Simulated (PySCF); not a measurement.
# UB2PLYP/STO-3G run of SiH3O (SMILES O[SiH2])

What is the energy change on altering one bond length of SiH3O at UB2PLYP/STO-3G? The job is set up through a Python script.

Program for the calculation: PySCF 2.14.0.

10 further runs of the same task are left out: 10 set aside as unsound or not needed.

### Step 1. The molecule

SiH3O: 5 atoms, total charge 0, spin state doublet. SMILES: `O[SiH2]`. The shape is that of a GFN2-xTB optimisation. This is one conformer, not always the lowest.

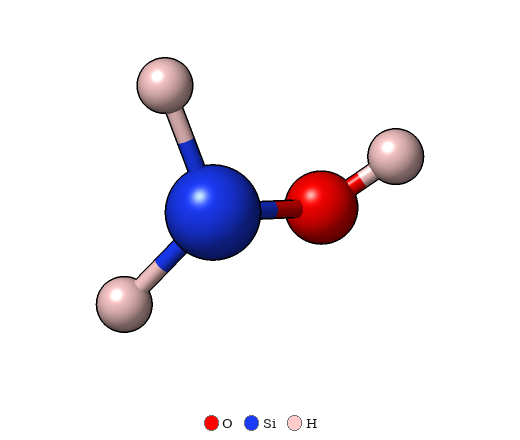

The structure, seen from a chosen angle (oxygen red, silicon blue, hydrogen pink).

### Step 2. A single-point energy at UB2PLYP/STO-3G

Input file input.py:

```python
from pyscf import gto, dft, mp

system = gto.M(
    atom=[
    ('O', (0.557310, -0.433760, 0.798460)),
    ('Si', (0.001930, 0.341950, -0.533940)),
    ('H', (0.725690, -1.370660, 0.814800)),
    ('H', (-1.244820, -0.253580, -1.000760)),
    ('H', (-0.040110, 1.716040, -0.078560)),
],
    basis='sto-3g',
    max_memory=1860,
    spin=1,
    verbose=4,
)

mf = dft.UKS(system, xc='0.53*HF + 0.47*B88, 0.73*LYP')
mf.conv_tol = 1e-10
mf.grids.level = 5
mf.kernel()
if not mf.converged:
    mf = mf.newton().run(mf.mo_coeff, mf.mo_occ)

pt = mp.MP2(mf, frozen=6).run()
e_tot = mf.e_tot + 0.27 * pt.e_corr
print('PT2 part  %.8f' % (0.27 * pt.e_corr))
print('Final energy', e_tot)
```

Run with:

```bash
$ OMP_NUM_THREADS=1 python input.py
```

What it wrote:

```text
PySCF version 2.14.0

[INPUT] num. atoms = 5
[INPUT] num. electrons = 25
[INPUT] charge = 0
[INPUT] spin (= nelec alpha-beta = 2S) = 1
[INPUT] symmetry False subgroup None
[INPUT] Mole.unit = angstrom
[INPUT] Symbol           X                Y                Z      unit          X                Y                Z       unit  Magmom
[INPUT]  1 O      0.557310000000  -0.433760000000   0.798460000000 AA    1.053163266481  -0.819687603791   1.508870721420 Bohr   0.0
[INPUT]  2 Si     0.001930000000   0.341950000000  -0.533940000000 AA    0.003647171420   0.646191848295  -1.009000366950 Bohr   0.0
[INPUT]  3 H      0.725690000000  -1.370660000000   0.814800000000 AA    1.371355351336  -2.590172009896   1.539748846296 Bohr   0.0
[INPUT]  4 H     -1.244820000000  -0.253580000000  -1.000760000000 AA   -2.352368874381  -0.479196750667  -1.891162316420 Bohr   0.0
[INPUT]  5 H     -0.040110000000   1.716040000000  -0.078560000000 AA   -0.075796914856   3.242845618799  -0.148456884346 Bohr   0.0

nuclear repulsion = 58.0136675160382
number of shells = 11
number of NR pGTOs = 51
number of NR cGTOs = 17
basis = sto-3g
ecp = {}

******** <class 'pyscf.dft.uks.UKS'> ********
method = UKS
initial guess = minao
damping factor = 0
level_shift factor = 0
DIIS = <class 'pyscf.scf.diis.CDIIS'>
diis_start_cycle = 1
diis_space = 8
diis_damp = 0
SCF conv_tol = 1e-10
SCF conv_tol_grad = None
SCF max_cycles = 50
direct_scf = True
direct_scf_tol = 1e-13
number electrons alpha = 13  beta = 12
XC library pyscf.dft.libxc version 7.0.0
    S. Lehtola, C. Steigemann, M. J.T. Oliveira, and M. A.L. Marques.,  SoftwareX 7, 1–5 (2018)
XC functionals = 0.53*HF + 0.47*B88, 0.73*LYP
    A. D. Becke.,  Phys. Rev. A 38, 3098 (1988)
    C. Lee, W. Yang, and R. G. Parr.,  Phys. Rev. B 37, 785 (1988)
    B. Miehlich, A. Savin, H. Stoll, and H. Preuss.,  Chem. Phys. Lett. 157, 200 (1989)
radial grids:
    Treutler-Ahlrichs [JCP 102, 346 (1995); DOI:10.1063/1.469408] (M4) radial grids

becke partition: Becke, JCP 88, 2547 (1988); DOI:10.1063/1.454033
pruning grids: <function nwchem_prune>
grids dens level: 5
symmetrized grids: False
atomic radii adjust function: <function treutler_atomic_radii_adjust>
small_rho_cutoff = 0
Set gradient conv threshold to 1e-05
tot grids = 157152
init E= -361.641986540283
[... the frontier-level lines of each cycle are left out ...]


cycle= 1 E= -361.670886577826  delta_E= -0.0289  |g|= 0.326  |ddm|= 1.86
cycle= 2 E= -361.699805850187  delta_E= -0.0289  |g|= 0.283  |ddm|= 0.87
cycle= 3 E= -361.752333835208  delta_E= -0.0525  |g|= 0.0145  |ddm|= 0.416
cycle= 4 E= -361.752641639471  delta_E= -0.000308  |g|= 0.00351  |ddm|= 0.043
cycle= 5 E= -361.752673191605  delta_E= -3.16e-05  |g|= 0.00133  |ddm|= 0.0145
cycle= 6 E= -361.752678040138  delta_E= -4.85e-06  |g|= 0.000377  |ddm|= 0.00627
cycle= 7 E= -361.752678408953  delta_E= -3.69e-07  |g|= 7.04e-05  |ddm|= 0.00185
cycle= 8 E= -361.752678421329  delta_E= -1.24e-08  |g|= 1.58e-05  |ddm|= 0.000326
cycle= 9 E= -361.752678421995  delta_E= -6.66e-10  |g|= 2.75e-06  |ddm|= 8.75e-05
cycle= 10 E= -361.752678422014  delta_E= -1.9e-11  |g|= 7.11e-07  |ddm|= 1.3e-05
Extra cycle  E= -361.752678422015  delta_E= -1.53e-12  |g|= 3.52e-07  |ddm|= 2.02e-06
converged SCF energy = -361.752678422015  <S^2> = 0.75124839  2S+1 = 2.001248

******** <class 'pyscf.mp.ump2.UMP2'> ********
nocc = (np.int64(7), np.int64(6)), nmo = (11, 11)
frozen orbitals 6
E(UMP2) = -361.841347014758  E_corr = -0.0886685927423976
E(SCS-UMP2) = -361.848573895495  E_corr = -0.0958954734793945
E_corr(same-spin) = -0.0121232743978646
E_corr(oppo-spin) = -0.076545318344533
PT2 part  -0.02394052
Final energy -361.7766189420559
```

Run time: 3.6 s. Hardware: 1 thread of Arm Neoverse V2, shared host; peak memory 0.19 GiB.

### Step 3. The distorted shape, same level

Input file input.py:

```python
from pyscf import gto, dft, mp

molecule = gto.M(
    atom='''
O    0.632981  -2.907085  -0.021212
Si   0.077601  -2.131375  -1.353612
H    0.801361  -3.843985  -0.004872
H   -1.169149  -2.726905  -1.820432
H   -0.040110   1.716040  -0.078560
''',
    verbose=3,
    basis='sto-3g',
    max_memory=1860,
    spin=1,
)

mf = dft.UKS(molecule)
mf.xc = '0.53*HF + 0.47*B88, 0.73*LYP'
mf.grids.level = 5
mf.conv_tol = 1e-10
mf.kernel()
if not mf.converged:
    mf = mf.newton().run(mf.mo_coeff, mf.mo_occ)

pt = mp.MP2(mf, frozen=6).run()
e_tot = mf.e_tot + 0.27 * pt.e_corr
print('PT2 part  %.8f' % (0.27 * pt.e_corr))
print('Final energy', e_tot)
```

Run with:

```bash
$ OMP_NUM_THREADS=1 python input.py
```

What it wrote:

```text
WARN: HOMO -0.151052912491322 >= LUMO -0.151052912491321

converged SCF energy = -361.610928727814  <S^2> = 0.75006541  2S+1 = 2.0000654
E(UMP2) = -361.709488249434  E_corr = -0.0985595216194936
E(SCS-UMP2) = -361.71630627676  E_corr = -0.10537754894588
PT2 part  -0.02661107
Final energy -361.6375397986516
```

Wall time 3.6 s (1 thread of Arm Neoverse V2, shared host); peak memory 0.2 GiB.

### Step 4. What came out

At UB2PLYP/STO-3G, 6 core orbitals frozen:

| quantity | value |
| --- | --- |
| first shape: total energy | -361.77662 Eh |
| first shape: dipole moment (SCF part) | 1.42 D |
| first shape: HOMO energy (SCF part's orbitals) (highest over α and β) | -3.32 eV |
| first shape: LUMO energy (SCF part's orbitals) (lowest over α and β) | 3.67 eV |
| first shape: ⟨S²⟩ | 0.751 |
| distorted shape: total energy | -361.63754 Eh |
| distorted shape: dipole moment (SCF part) | 1.63 D |
| distorted shape: HOMO energy (SCF part's orbitals) (highest over α and β) | -3.45 eV |
| distorted shape: LUMO energy (SCF part's orbitals) (lowest over α and β) | 3.92 eV |
| distorted shape: ⟨S²⟩ | 0.750 |
| energy change with the Si2–H5 bond stretched from 1.448 to 4.055 Å | 3.785 eV |

**Reading.** With the Si2–H5 bond stretched from 1.448 to 4.055 Å the energy rises by 3.78 eV (365 kJ/mol). The first shape isn't relaxed at this level, so the change isn't measured from a minimum. The minimal basis adds a large error of its own. Mulliken charges (first shape) run from -0.46 on O1 to +0.58 on Si2; they depend strongly on the basis. Mulliken charges (distorted shape) run from -0.46 on O1 to +0.51 on Si2.
